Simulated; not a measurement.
# Ti_Mg (−1) in a 54-atom cell of MgO (Fm-3m)

Wanted: the geometry of Ti_Mg at charge −1 in MgO (Fm-3m), and the states that it brings. We take a cell of 54 host atoms with 1 Mg taken out and 1 Ti put in.

Main program and level: unnamed code; plane-wave PAW DFT, r2SCAN; relaxation and single points of a defect supercell at fixed charge in a uniform background.

**1. Set-up**

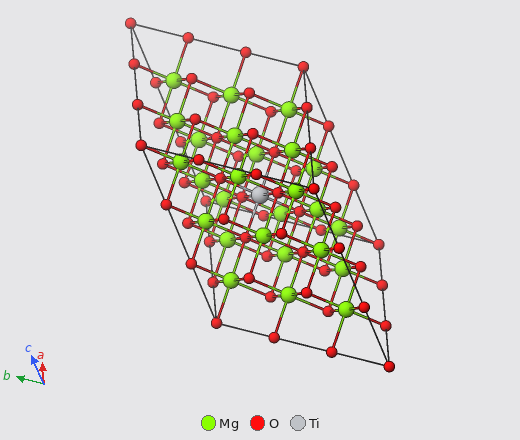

The cell as given, from a free direction (magnesium green, oxygen red, titanium light grey). Bonds to atoms that aren't drawn are left out. Some periodic images of atoms are drawn too.

The cell holds 54 atoms: 26 Mg, 27 O and 1 Ti. Cell: a = 8.925 Å, b = 8.925 Å, c = 8.925 Å, α = 60.0°, β = 60.0°, γ = 60.0°. It derives from MgO (space group Fm-3m). Nearest the centre at fractional (0.667, 0.667, 0.333): Ti51 at 0.00 Å, O28 at 2.10 Å, O44 at 2.10 Å, O32 at 2.10 Å, O34 at 2.10 Å, O46 at 2.10 Å, O50 at 2.10 Å, Mg9 at 2.98 Å. The cell carries charge −1.

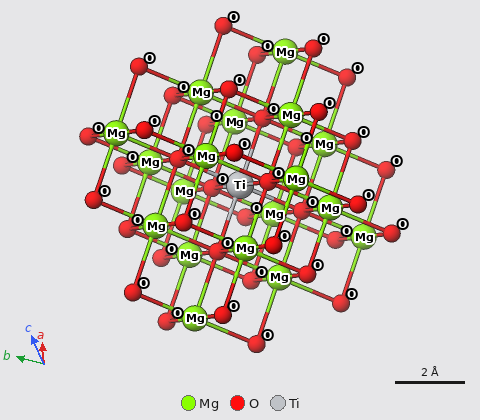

The atoms within 5 Å of the centre.

The host's dielectric constants go in as inputs: 3.24 for the electrons alone, 10.37 with the ions, from a response run on this crystal (DFPT, PBEsol) at that run's own cell.

The cell's shortest repeat is 8.9 Å.

The run is spin-polarised, with the moment locked to 1 μB.

**2. Relaxation, r2SCAN**

Each atom starts 0.05 Å or so off its site in a random direction: a symmetric start keeps its symmetry, and would miss off-centre moves and Jahn–Teller distortions. Forces are taken at one point at (¼, ¼, ¼). The cell holds 1 electron more than the neutral one, with a uniform background that keeps it neutral on the whole. The electron count is odd, so at least one spin is unpaired; this run locks the moment at 1 μB.

File qm1_M1.relax/input.yaml:

```yaml
crystal:
  lattice:
    - [0.0, 6.31124291, 6.31124291]
    - [6.31124291, 0.0, 6.31124291]
    - [6.31124291, 6.31124291, 0.0]
  atoms:
    - { symbol: Mg, position: [0.0, 0.0, 0.0] }
    - { symbol: O, position: [0.16666667, 0.16666667, 0.16666667] }
    - { symbol: Mg, position: [0.0, 0.0, 0.33333333] }
    - { symbol: O, position: [0.16666667, 0.16666667, 0.5] }
    - { symbol: Mg, position: [0.0, 0.0, 0.66666667] }
    - { symbol: O, position: [0.16666667, 0.16666667, 0.83333333] }
    - { symbol: Mg, position: [0.0, 0.33333333, 0.0] }
    - { symbol: O, position: [0.16666667, 0.5, 0.16666667] }
    - { symbol: Mg, position: [0.0, 0.33333333, 0.33333333] }
    - { symbol: O, position: [0.16666667, 0.5, 0.5] }
    - { symbol: Mg, position: [0.0, 0.33333333, 0.66666667] }
    - { symbol: O, position: [0.16666667, 0.5, 0.83333333] }
    - { symbol: Mg, position: [0.0, 0.66666667, 0.0] }
    - { symbol: O, position: [0.16666667, 0.83333333, 0.16666667] }
    - { symbol: Mg, position: [0.0, 0.66666667, 0.33333333] }
    - { symbol: O, position: [0.16666667, 0.83333333, 0.5] }
    - { symbol: Mg, position: [0.0, 0.66666667, 0.66666667] }
    - { symbol: O, position: [0.16666667, 0.83333333, 0.83333333] }
    - { symbol: Mg, position: [0.33333333, 0.0, 0.0] }
    - { symbol: O, position: [0.5, 0.16666667, 0.16666667] }
    - { symbol: Mg, position: [0.33333333, 0.0, 0.33333333] }
    - { symbol: O, position: [0.5, 0.16666667, 0.5] }
    - { symbol: Mg, position: [0.33333333, 0.0, 0.66666667] }
    - { symbol: O, position: [0.5, 0.16666667, 0.83333333] }
    - { symbol: Mg, position: [0.33333333, 0.33333333, 0.0] }
    - { symbol: O, position: [0.5, 0.5, 0.16666667] }
    - { symbol: Mg, position: [0.33333333, 0.33333333, 0.33333333] }
    - { symbol: O, position: [0.5, 0.5, 0.5] }
    - { symbol: Mg, position: [0.33333333, 0.33333333, 0.66666667] }
    - { symbol: O, position: [0.5, 0.5, 0.83333333] }
    - { symbol: Mg, position: [0.33333333, 0.66666667, 0.0] }
    - { symbol: O, position: [0.5, 0.83333333, 0.16666667] }
    - { symbol: Mg, position: [0.33333333, 0.66666667, 0.33333333] }
    - { symbol: O, position: [0.5, 0.83333333, 0.5] }
    - { symbol: Mg, position: [0.33333333, 0.66666667, 0.66666667] }
    - { symbol: O, position: [0.5, 0.83333333, 0.83333333] }
    - { symbol: Mg, position: [0.66666667, 0.0, 0.0] }
    - { symbol: O, position: [0.83333333, 0.16666667, 0.16666667] }
    - { symbol: Mg, position: [0.66666667, 0.0, 0.33333333] }
    - { symbol: O, position: [0.83333333, 0.16666667, 0.5] }
    - { symbol: Mg, position: [0.66666667, 0.0, 0.66666667] }
    - { symbol: O, position: [0.83333333, 0.16666667, 0.83333333] }
    - { symbol: Mg, position: [0.66666667, 0.33333333, 0.0] }
    - { symbol: O, position: [0.83333333, 0.5, 0.16666667] }
    - { symbol: Mg, position: [0.66666667, 0.33333333, 0.33333333] }
    - { symbol: O, position: [0.83333333, 0.5, 0.5] }
    - { symbol: Mg, position: [0.66666667, 0.33333333, 0.66666667] }
    - { symbol: O, position: [0.83333333, 0.5, 0.83333333] }
    - { symbol: Mg, position: [0.66666667, 0.66666667, 0.0] }
    - { symbol: O, position: [0.83333333, 0.83333333, 0.16666667] }
    - { symbol: Ti, position: [0.66666667, 0.66666667, 0.33333333], spin: 1.0 }
    - { symbol: O, position: [0.83333333, 0.83333333, 0.5] }
    - { symbol: Mg, position: [0.66666667, 0.66666667, 0.66666667] }
    - { symbol: O, position: [0.83333333, 0.83333333, 0.83333333] }
  host:
    repeats: [3, 3, 3]
    atoms:
      - { symbol: Mg, position: [0.0, 0.0, 0.0] }
      - { symbol: O, position: [0.5, 0.5, 0.5] }
total_charge: -1
basis:
  ecutwfc: 500
  xc_grid: 2
hamiltonian:
  xc: r2scan
  pseudopotentials: { kind: paw, paw: { folder: soft_1 } }
kpoints:
  mp_grid: { grid: [1, 1, 1], shift: [0.25, 0.25, 0.25] }
magnetization:
  spin_polarized: true
  initial_magnetization: 1
  spin_locking: { lock_magnetization: hard }
scf:
  occupations: { method: fixed }
  max_iter: 80
output:
  forces: true
  charged_corrections:
    epsilon: 3.24
    static_epsilon: 10.37
    defect_position: [0.666667, 0.666667, 0.333333]
relax:
  f_tol: 0.02
  max_steps: 80
  random_displacement: { amplitude: 0.05, seed: 244 }
checkpoint:
  write: "../qm1_M1.relax.run"
  compress: false
  write_wavefunctions: true
  write_every: 100000
```

Command:

```
dft run input.yaml --threads 4 --pin off --max-ram 15073MiB --backend cpu --events-out ev --progress --plain --runs-dir out
```

Numbers of over 12 decimals in the logs are rounded to 6 here.

The log of the run:

```text
[... repeated set-up lines and file paths are left out, and long positions are rounded to six places ...]
Warning: This run holds its total moment fixed (magnetization.spin_locking.lock_magnetization: hard) and mixes its density by anderson or broyden (scf.mixing.algorithm, typed or taken by auto). [...]
Engine: dft, x86_64-unknown-linux-gnu
Pseudopotentials: kind: paw
Pseudopotential: Mg, paw, valence charge 10, recommended cutoff 500 eV (meta_gga), soft_1/Mg.paw
Pseudopotential: O, paw, valence charge 6, recommended cutoff 500 eV (meta_gga), soft_1/O.paw
Pseudopotential: Ti, paw, valence charge 12, recommended cutoff 500 eV (meta_gga), soft_1/Ti.paw
Functional definition: r2SCAN
  parameter k0 = 0.174
  parameter k1 = 0.065
  parameter a1 = 4.9479
  exchange = r2scan_x(k0 = k0, k1 = k1, a1 = a1)
  correlation = r2scan_c
Crystal: 54 atoms, lattice volume = 502.776 Å³
Basis set: ecut = 500 eV, 12675 PW (Γ), exchange–correlation on 144×144×144 points (8 copies of the dense FFT grid, shifted against one another)
Bands: 272, of which v1, the nominal top of the filled ones, is band 218 counted from 1 (217 counted from 0)
Symmetry: 1 space group operations
k-points: 1
Non-local potential: Mg, projectors of the file, l = 0: 3, l = 1: 2, l = 2: 1
Non-local potential: O, projectors of the file, l = 0: 2, l = 1: 2, l = 2: 1
Non-local potential: Ti, projectors of the file, l = 0: 3, l = 1: 2, l = 2: 3, l = 3: 1
PAW form: soft (Blöchl's): semilocal exchange-correlation on the pseudo side does not see the compensation charge
PAW frozen core: Mg, regenerated for the run's functional (the file was generated under x = pbe(κ = 0.804, μ = 0.219515), c = pbe(β = 0.066725))
PAW frozen core: O, regenerated for the run's functional (the file was generated under x = pbe(κ = 0.804, μ = 0.219515), c = pbe(β = 0.066725))
PAW frozen core: Ti, regenerated for the run's functional (the file was generated under x = pbe(κ = 0.804, μ = 0.219515), c = pbe(β = 0.066725))
PAW one-centre angular grid: Mg, 302 points (default); XC on 224 Gauss nodes
PAW one-centre angular grid: O, 302 points (default); XC on 160 Gauss nodes
PAW one-centre angular grid: Ti, 590 points (default); XC on 160 Gauss nodes
Initial density: superposition of atomic densities (chi_scale 0.1, normalization cell, long waves kept (reshape's long-wave potential 0.04 eV rms))
Starting moments: Σ|m| = 1 μB on 1 of 54 sites
Initial wavefunctions: pseudopotential atomic-orbital guess
Functional: x = r2scan, c = r2scan; τ floored in thin density (d = 2e-4 eV/Å³)
SCF iter   1: F=—  HF=-68004.979440 eV  |F-HF|=—  |Δ(HF+E_count)|=         —  Δρ=4.48e-2 (↑4.45e-2 ↓4.48e-2)  dr2=3.60e1  dr2_τ=5.71e-1  dr2_m=2.04e-1  M=1.000 μB ∫|m|=1.133 μB  β_m=1.20  ethr=3.10e-3  ⟨swp⟩=5.0  Hψ=1529  notcnv=0  defer=104
preconditioner: auto → Resta (q_TF=auto, 2.663 Å⁻¹)  ε∞=3.2  [insulator: Δε(μ)=0.039 eV  Ē_g=16.553 eV  n_scr=168 (ndim 8)  ℏωp=24.5 eV  f_vac=0.000  ε∞_Penn≈3.2]
spin=Collinear: Resta preconditioning applied to the charge; magnetization (m = ρ↑ − ρ↓) channel mixes plain (no charge-response kernel on spin).
SCF iter   2: F=—  HF=-68009.634923 eV  |F-HF|=—  |Δ(HF+E_count)|=    4.66e0  Δρ=2.89e-2 (↑2.89e-2 ↓2.74e-2)  dr2=1.25e1  dr2_τ=2.28e-1  dr2_m=3.02e-2  M=1.000 μB ∫|m|=1.091 μB  β_m=1.20  ethr=3.10e-3  ⟨swp⟩=4.0  Hψ=991  notcnv=0  defer=103  κ⁻¹=1.0e0(r=1)
SCF iter   3: F=—  HF=-68010.767479 eV  |F-HF|=—  |Δ(HF+E_count)|=    1.13e0  Δρ=2.51e-2 (↑2.51e-2 ↓2.16e-2)  dr2=5.37e0  dr2_τ=9.26e-2  dr2_m=5.47e-1  M=1.000 μB ∫|m|=2.644 μB  β_m=1.20  ethr=2.88e-3  ⟨swp⟩=3.0  Hψ=595  notcnv=0  defer=102  κ⁻¹=2.8e-2(r=2)
SCF iter   4: F=—  HF=-68012.747619 eV  |F-HF|=—  |Δ(HF+E_count)|=    1.98e0  Δρ=1.47e-2 (↑1.17e-2 ↓1.47e-2)  dr2=1.59e0  dr2_τ=2.93e-2  dr2_m=2.84e-1  M=1.000 μB ∫|m|=2.909 μB  β_m=1.20  ethr=1.23e-3  ⟨swp⟩=2.5  Hψ=905  notcnv=0  defer=105  κ⁻¹=2.7e-2(r=3)
SCF iter   5: F=—  HF=-68014.153598 eV  |F-HF|=—  |Δ(HF+E_count)|=    1.41e0  Δρ=9.30e-3 (↑6.90e-3 ↓9.30e-3)  dr2=1.92e-1  dr2_τ=1.69e-2  dr2_m=2.27e-1  M=1.000 μB ∫|m|=2.904 μB  β_m=1.20  ethr=3.64e-4  ⟨swp⟩=3.0  Hψ=974  notcnv=0  defer=105  κ⁻¹=1.6e-3(r=4)
SCF iter   6: F=—  HF=-68014.612116 eV  |F-HF|=—  |Δ(HF+E_count)|=   4.59e-1  Δρ=3.43e-3 (↑3.43e-3 ↓2.58e-3)  dr2=5.39e-2  dr2_τ=1.84e-3  dr2_m=1.72e-2  M=1.000 μB ∫|m|=2.773 μB  β_m=1.20  ethr=4.42e-5  ⟨swp⟩=4.5  Hψ=841  notcnv=0  defer=105  κ⁻¹=3.6e-4(r=5)
SCF iter   7: F=—  HF=-68014.633312 eV  |F-HF|=—  |Δ(HF+E_count)|=   2.12e-2  Δρ=2.14e-3 (↑2.14e-3 ↓1.83e-3)  dr2=1.18e-2  dr2_τ=9.46e-4  dr2_m=1.27e-2  M=1.000 μB ∫|m|=2.772 μB  β_m=1.20  ethr=1.24e-5  ⟨swp⟩=3.5  Hψ=998  notcnv=0  defer=105  κ⁻¹=1.2e-4(r=6)
SCF iter   8: F=—  HF=-68014.656463 eV  |F-HF|=—  |Δ(HF+E_count)|=   2.32e-2  Δρ=4.82e-4 (↑4.82e-4 ↓4.52e-4)  dr2=1.62e-3  dr2_τ=4.01e-5  dr2_m=1.70e-5  M=1.000 μB ∫|m|=2.789 μB  β_m=1.20  ethr=2.71e-6  ⟨swp⟩=3.0  Hψ=886  notcnv=0  defer=105  κ⁻¹=6.6e-6(r=7)
SCF iter   9: F=—  HF=-68014.659488 eV  |F-HF|=—  |Δ(HF+E_count)|=   3.03e-3  Δρ=3.37e-4 (↑3.37e-4 ↓2.64e-4)  dr2=6.11e-4  dr2_τ=1.20e-5  dr2_m=3.49e-5  M=1.000 μB ∫|m|=2.789 μB  β_m=1.20  ethr=3.72e-7  ⟨swp⟩=2.0  Hψ=931  notcnv=0  defer=104  κ⁻¹=2.6e-6(r=8)
SCF iter  10: F=—  HF=-68014.660431 eV  |F-HF|=—  |Δ(HF+E_count)|=   9.43e-4  Δρ=2.37e-4 (↑2.37e-4 ↓1.40e-4)  dr2=2.31e-4  dr2_τ=3.69e-6  dr2_m=2.31e-5  M=1.000 μB ∫|m|=2.789 μB  β_m=1.20  ethr=1.40e-7  ⟨swp⟩=2.5  Hψ=884  notcnv=0  defer=105  κ⁻¹=3.5e-6(r=8)
SCF iter  11: F=—  HF=-68014.660617 eV  |F-HF|=—  |Δ(HF+E_count)|=   1.86e-4  Δρ=2.36e-4 (↑2.36e-4 ↓1.30e-4)  dr2=2.32e-4  dr2_τ=2.99e-6  dr2_m=1.51e-5  M=1.000 μB ∫|m|=2.788 μB  β_m=1.20  ethr=5.31e-8  ⟨swp⟩=2.5  Hψ=830  notcnv=0  defer=105  κ⁻¹=1.2e-6(r=8)
SCF iter  12: F=—  HF=-68014.660545 eV  |F-HF|=—  |Δ(HF+E_count)|=   7.19e-5  Δρ=2.36e-4 (↑2.36e-4 ↓1.29e-4)  dr2=2.29e-4  dr2_τ=3.01e-6  dr2_m=1.57e-5  M=1.000 μB ∫|m|=2.788 μB  β_m=1.20  ethr=5.31e-8  ⟨swp⟩=2.0  Hψ=717  notcnv=0  defer=105  κ⁻¹=1.5e-7(r=8)
SCF iter  13: F=—  HF=-68014.660274 eV  |F-HF|=—  |Δ(HF+E_count)|=   2.71e-4  Δρ=2.47e-4 (↑2.47e-4 ↓1.30e-4)  dr2=2.38e-4  dr2_τ=3.49e-6  dr2_m=1.94e-5  M=1.000 μB ∫|m|=2.788 μB  β_m=1.20  ethr=5.27e-8  ⟨swp⟩=2.5  Hψ=831  notcnv=0  defer=105  κ⁻¹=3.7e-7(r=8)
SCF iter  14: F=—  HF=-68014.661139 eV  |F-HF|=—  |Δ(HF+E_count)|=   8.65e-4  Δρ=2.01e-4 (↑2.01e-4 ↓1.15e-4)  dr2=1.74e-4  dr2_τ=2.08e-6  dr2_m=1.15e-5  M=1.000 μB ∫|m|=2.786 μB  β_m=1.20  ethr=5.27e-8  ⟨swp⟩=3.5  Hψ=1215  notcnv=0  defer=105  κ⁻¹=3.2e-6(r=8)
[...]
[... the SCF cycles and remarks between the steps are left out from here to the last step ...]
relax step   2: F+E_penalty+E_count = -68015.46306864 eV  Δ(F+E_penalty+E_count) = -8.008e-1 eV  max|allowed force component| = 7.917e-1 eV/Å  Δτ_max = 0.0750 Å  (6 SCF iters, dr2 threshold 1.00e-4 eV, accepted)
relax step   3: F+E_penalty+E_count = -68015.69642836 eV  Δ(F+E_penalty+E_count) = -2.334e-1 eV  max|allowed force component| = 8.673e-1 eV/Å  Δτ_max = 0.0947 Å  (19 SCF iters, dr2 threshold 3.92e-5 eV, accepted)
relax step   4: F+E_penalty+E_count = -68015.70394974 eV  Δ(F+E_penalty+E_count) = -7.521e-3 eV  max|allowed force component| = 8.354e-1 eV/Å  Δτ_max = 0.0650 Å  (11 SCF iters, dr2 threshold 1.00e-4 eV, accepted)
relax step   5: F+E_penalty+E_count = -68015.80197113 eV  Δ(F+E_penalty+E_count) = -9.802e-2 eV  max|allowed force component| = 9.091e-2 eV/Å  Δτ_max = 0.1058 Å  (22 SCF iters, dr2 threshold 1.00e-4 eV, accepted)
relax step   6: F+E_penalty+E_count = -68015.80440513 eV  Δ(F+E_penalty+E_count) = -2.434e-3 eV  max|allowed force component| = 1.614e-2 eV/Å  Δτ_max = 0.0089 Å  (11 SCF iters, dr2 threshold 5.17e-7 eV, accepted)
iter 1 solved again at ethr=1.58e-11 eV; its pass at ethr=3.10e-3 eV (dr2=6.87e-8 eV) is discarded
SCF iter   1: F=—  HF=-68015.804405 eV  |F-HF|=—  |Δ(HF+E_count)|=         —  Δρ=3.22e-6 (↑3.22e-6 ↓2.40e-6)  dr2=6.87e-8  dr2_τ=1.16e-9  dr2_m=5.23e-9  M=1.000 μB ∫|m|=2.796 μB  β_m=1.20  ethr=1.58e-11  ⟨swp⟩=1.0  Hψ=1328  notcnv=0  defer=100
SCF iter   2: F=-68015.804405 eV  HF=-68015.804405 eV  |F-HF|=3.11e-8  |Δ(HF+E_count)|=   3.56e-8  Δρ=3.09e-6 (↑3.09e-6 ↓1.96e-6)  dr2=5.70e-8  dr2_τ=6.41e-10  dr2_m=2.87e-9  M=1.000 μB ∫|m|=2.796 μB  ethr=1.58e-11  ⟨swp⟩=2.0  Hψ=1385  notcnv=0
SCF 7 converged in 2 iterations: F = -68015.804405 eV  dr2 = 5.70e-8
relax step   7: F+E_penalty+E_count = -68015.80440516 eV  Δ(F+E_penalty+E_count) = -2.174e-8 eV  max|allowed force component| = 1.608e-2 eV/Å  Δτ_max = 0.0000 Å  (2 SCF iters, accepted)
NSCF: frozen V_eff on 1 k-points
the band table was solved once a step of the walk had ended and its energy, with any forces and stress, was formed, with the checks that follow a solve (2248 applications of the Hamiltonian). They found nothing against the state; [...]
iter 1 solved again at ethr=1.31e-11 eV; its pass at ethr=3.10e-3 eV (dr2=5.72e-8 eV) is discarded
SCF iter   1: F=—  HF=-68015.804405 eV  |F-HF|=—  |Δ(HF+E_count)|=         —  Δρ=3.09e-6 (↑3.09e-6 ↓1.96e-6)  dr2=5.71e-8  dr2_τ=6.41e-10  dr2_m=2.87e-9  M=1.000 μB ∫|m|=2.796 μB  β_m=1.20  ethr=1.31e-11  ⟨swp⟩=1.0  Hψ=1510  notcnv=0
SCF iter   2: F=-68015.804405 eV  HF=-68015.804405 eV  |F-HF|=2.53e-8  |Δ(HF+E_count)|=   2.08e-8  Δρ=2.96e-6 (↑2.96e-6 ↓1.84e-6)  dr2=5.05e-8  dr2_τ=4.54e-10  dr2_m=1.93e-9  M=1.000 μB ∫|m|=2.796 μB  ethr=1.31e-11  ⟨swp⟩=3.5  Hψ=1262  notcnv=0
SCF 8 converged in 2 iterations: F = -68015.804405 eV  dr2 = 5.05e-8
NSCF: frozen V_eff on 1 k-points
the band table was solved once a step of the walk had ended and its energy, with any forces and stress, was formed, with the checks that follow a solve (1586 applications of the Hamiltonian). They found nothing against the state; [...]
SCF converged after 2 iterations
Stability not checked: this state was not tested for a lower state beside it, because the mixer in use, unlike msr1, does not test its closes by its own steps (another_mixer; see scf.mixing.algorithm and scf.lower_state_search)
Magnetization: 1.0000 μB (218.0000 up, 217.0000 down)
Absolute magnetization: 2.8052 μB (∫|ρ↑−ρ↓|, with the PAW one-centre terms)
Spin contamination: 1.0040 ħ² per cell (⟨S²⟩ above its minimum at these occupations)
Per-site moments (μB) at R_I (Å): [(-0.00472756, 0.849012), (-0.010035, 0.865593), (-0.00596301, 0.867126), [... 51 left out ...]
Free energy (F): -68015.804405 eV
Harris-Foulkes:  -68015.804405 eV  (|F-HF|=2.53e-8)
Internal energy: -68015.804405 eV  (E = F + TS)
E sigma→0 (E₀):  -68015.804405 eV
Fermi energy:    13.792367 (↑ 12.587283, ↓ 13.977990) eV
--- Per-component energies (eV) ---
  E_band       = -8219.554121
  E_kinetic    = 6840.741907
  E_local      = -44997.300528  (includes V_loc(G=0)·N_el)
  E_nonlocal   = 6534.669370
  E_hartree    = 15018.371440
  E_xc         = -2763.877506
  E_vxc        = -3980.278315  (∫ρ·V_xc dr)
  E_paw        = -13418.119938  (= ΣΔE_a)
  E_vpaw       = -2907.983482  (= ΣTr[D̂ρ^β])
  E_aug_tail   = 0.007680  (compensation charges beyond the density's cutoff)
  E_vtau       = 253.846350  (kinetic-family band-sum trace: ∫τ·v_τ [+ j·A + Jᵃ·Aᵃ] dr)
  E_ewald      = -35228.499554
  E_core_change = -1.797277  (= ΣΔE_core)
  E_smearing   = -0.000000  (= −TS)
  E_closure    = 0.000000  (closes the sum)
  E_deformation_potential = -18.630647  (in the stress; not in F)
  Σ components = -68015.804405   (vs F -68015.804405, Δ=0.00e0)
--- Forces (eV/Å), atoms counted from 1 ---
  atom   1  Mg     0.00440905     0.00084780     0.00551218
  atom   2  O      0.00104602     0.00170866    -0.00097489
  [... 25 atoms left out ...]
  atom  28  O      0.00158278     0.00751288    -0.00544337
  [... 3 atoms left out ...]
  atom  32  O      0.01010743     0.01570315     0.00882713
  [... 1 atom left out ...]
  atom  34  O      0.01165151    -0.00669075    -0.00266022
  atom  35  Mg    -0.00864507    -0.00206563     0.00824246
  [... 8 atoms left out ...]
  atom  44  O     -0.01356934     0.00419380     0.00241352
  [... 1 atom left out ...]
  atom  46  O     -0.00868834    -0.01601554    -0.01128162
  atom  47  Mg     0.00332337     0.00426390    -0.00700324
  [... 2 atoms left out ...]
  atom  50  O     -0.00364517    -0.01106943     0.00474626
  atom  51  Ti    -0.00389647     0.00161301     0.00082024
  [... 1 atom left out ...]
  atom  53  Mg    -0.00053958    -0.00392286     0.00867391
  [... 1 atom left out ...]
  max |Σ_I F_I| component: 2.78e-2 eV/Å
--- Charged-cell corrections in eV (Makov–Payne, q = -1.000 e, ε = 10.370) ---
  F (periodic)     = -68015.804405  (uncorrected; the corrections below are reported, never added to it)
  E_corr1          = +0.252188  (monopole, q²α_M/2εL)
  F Makov-Payne    = -68015.552217  (F + E_corr1; no measured alignment; for a localised charge, not one spread in a band: unchecked)
  no potential alignment in this run, which stands beside a crystal: run the host's input off dft write-host-input, and read the two finished runs by dft place-levels (neither reads a slab, a wire or a sheet, whose cell leaves a vacuum)
--- Band table (eV) ---
  k-point 0 ↑: bands = ["-67.0684", "-67.0668", "-67.0618", "-67.0601", [... 264 left out ...] "21.3517", "21.3913", "21.5846", "21.5864"]
  k-point 0 ↓: bands = ["-67.0731", "-67.0714", "-67.0664", "-67.0647", [... 264 left out ...] "21.2983", "21.3482", "21.5937", "21.6132"]
--- Relaxed structure (7 steps of the walk, 7 accepted, 0 SCFs on fresh bases) ---
  F+E_penalty+E_count = -68015.80440516 eV   max|allowed force component| = 1.608e-2 eV/Å
  atoms:
    - { symbol: Mg, position: [0.000335, 0.000150, -0.000717] }
    - { symbol: O, position: [0.166329, 0.166403, 0.166487] }
    [... 25 atoms left out ...]
    - { symbol: O, position: [0.495596, 0.495708, 0.504164] }
    [... 3 atoms left out ...]
    - { symbol: O, position: [0.495246, 0.837624, 0.161999] }
    [... 1 atom left out ...]
    - { symbol: O, position: [0.495574, 0.836948, 0.503939] }
    - { symbol: Mg, position: [0.332074, 0.666362, 0.667626] }
    [... 8 atoms left out ...]
    - { symbol: O, position: [0.837344, 0.495785, 0.162497] }
    [... 1 atom left out ...]
    - { symbol: O, position: [0.837718, 0.495095, 0.504366] }
    - { symbol: Mg, position: [0.666611, 0.332372, 0.667123] }
    [... 2 atoms left out ...]
    - { symbol: O, position: [0.837347, 0.837020, 0.162251] }
    - { symbol: Ti, position: [0.666432, 0.666383, 0.333217] }
    [... 1 atom left out ...]
    - { symbol: Mg, position: [0.666128, 0.665802, 0.668179] }
    [... 1 atom left out ...]
```

Elapsed: 5.7 min, on 4 threads of Intel Xeon Platinum 8259CL at 2.50GHz (Skylake/Cascade Lake), shared host; peak memory 2.6 GiB.

[end of part 1 of 2]

[Logs are printed without paths, hosts, clocks, repeated set-up lines and the standing remarks that a program may print on its own settings, such as how far it seeks lower states.]

[Hosts, paths, dates, database ids (printed as entryN), source tags and the programs' standing remarks are cut or masked in the printed files.]

[A defect's name tells the site on which it was built; relaxed atoms can leave that site.]

[For some hosts the program warned that the k-mesh of the response run may be too coarse for force constants and the static dielectric constant; such warnings are not shown here.]
